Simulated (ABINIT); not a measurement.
# How the atoms of HgS vibrate

HgS in the trigonal space group P3₂21. The arrows show how the atoms move in two of the vibrations at the zone centre; half a period later all arrows turn round. Modes computed with LDA in ABINIT (a plane-wave cutoff of 490 eV and 6 × 6 × 2 k-points), at the computed lattice constants.

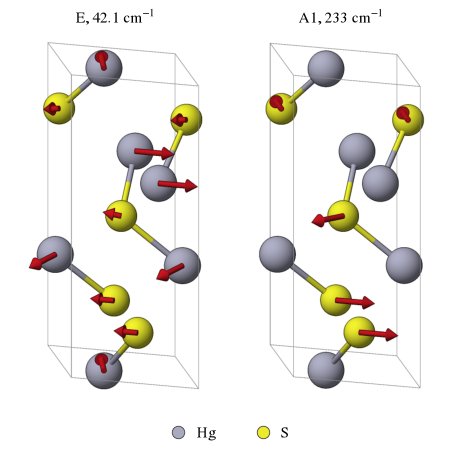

The E mode at 42.1 cm⁻¹ is twofold, so the motion can also point elsewhere; in it Hg has 95 % of the kinetic energy. The A1 mode at 233 cm⁻¹: S has 100 % of the kinetic energy.

Wall times in the study that this comes from, which may hold more runs than are used here (ABINIT, LDA, HgS, 6 atoms, k-mesh 6×6×2, cutoff 18 Ha), on shared hosts:

| run | hardware | wall time |
| --- | --- | --- |
| single point | 14 MPI ranks of Arm Neoverse V1 | 25 s |
| zone-centre linear response | 16 MPI ranks of Arm Neoverse V1 | 11 min |
| zone-centre analysis | 1 thread of Arm Neoverse V1 | 0.51 s |

Each time is that of one step. Some steps read the files of earlier runs, which need not all be listed here.
